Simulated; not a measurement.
# Formation energy of Sn_Mg in MgO

Sn on a Mg site (Sn_Mg) in MgO (Fm3̄m), in a supercell of 54 atoms. The energies are r²SCAN results of an electronic-structure code. Formation energies are given with chemical potentials of the pure elements. For Mg that is the Mg-rich limit. Other conditions shift all charge states alike, by an amount that depends on the compounds of Sn too. Each straight piece belongs to one charge state, whose charge is the slope; dots mark the transition levels.

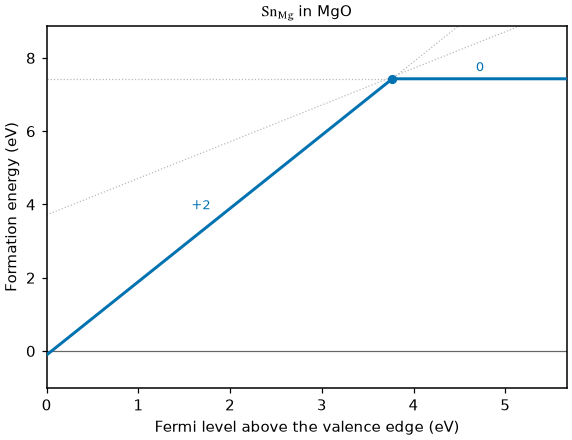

## Questions

1. Which charge state is the lowest with the Fermi level 2.3 eV above the valence edge, and what does the defect cost there?
2. Where is the level ε(+2/0)?
3. Does it act as a donor or an acceptor when the Fermi level is in the middle of the gap?

## Answers

1. +2, at 4.49 eV.
2. 3.77 eV above the valence edge, which is 1.91 eV below the conduction edge.
3. As a donor: it is positively charged.

Where a line runs below zero the crystal would take up the defect until the Fermi level has moved. Charge states from +2 to −1 were run. In charge state −1 carriers would sit in a band of the host, so it is left out. Charged states carry corrections for the periodic images and the potential's zero, of up to 1.79 eV. The gap is 5.68 eV in r²SCAN, as a rule still less than the measured one. The chemical potential of Sn is that of the pure element; where a compound with the host's elements holds it more firmly, the true limit is lower, which raises all these energies alike and leaves the levels alone.

Unless a measurement is named, the values are calculated.

Wall times in the study that this comes from, which may hold more runs than are used here, all on 4 threads of Arm Neoverse V1, shared host:

| run | level | formula | atoms | charge | k-mesh | cutoff | runs | wall time |
| --- | --- | --- | --- | --- | --- | --- | --- | --- |
| relaxation of atoms | r2SCAN, spin-polarised | Mg26SnO27 | 54 | -1 | 1×1×1 | 500 eV | 1 | 4.9 min |
| relaxation of atoms | r2SCAN | Mg26SnO27 | 54 | 0 | 1×1×1 | 500 eV | 1 | 79 s |
| relaxation of atoms | r2SCAN, spin-polarised | Mg26SnO27 | 54 | +1 | 1×1×1 | 500 eV | 1 | 3 min |
| relaxation of atoms | r2SCAN | Mg26SnO27 | 54 | +2 | 1×1×1 | 500 eV | 1 | 80 s |
| SCF and bands | r2SCAN | MgO | 2 | 0 | 3×3×3 | 500 eV | 1 | 0.93 s |
| SCF and fields at the nuclei, from a saved state | r2SCAN, spin-polarised | Mg26SnO27 | 54 | -1 | 2×2×2 | 500 eV | 1 | 2.9 min |
| SCF, from a saved state | r2SCAN | Mg26SnO27 | 54 | 0 | 2×2×2 | 500 eV | 4 | 67 to 71 s each |
| SCF and fields at the nuclei, from a saved state | r2SCAN, spin-polarised | Mg26SnO27 | 54 | +1 | 2×2×2 | 500 eV | 1 | 2.7 min |
| SCF, from a saved state | r2SCAN | Mg26SnO27 | 54 | +2 | 2×2×2 | 500 eV | 1 | 69 s |
| SCF and bands | r2SCAN | MgO | 2 | 0 | 6×6×6 | 500 eV | 1 | 1.1 s |
| place-levels (post-processing) | r2SCAN | Mg26SnO27 | 54 | 0 | – | – | 1 | 0.46 s |

Each time is that of one step. Some steps read the files of earlier runs, which need not all be listed here.
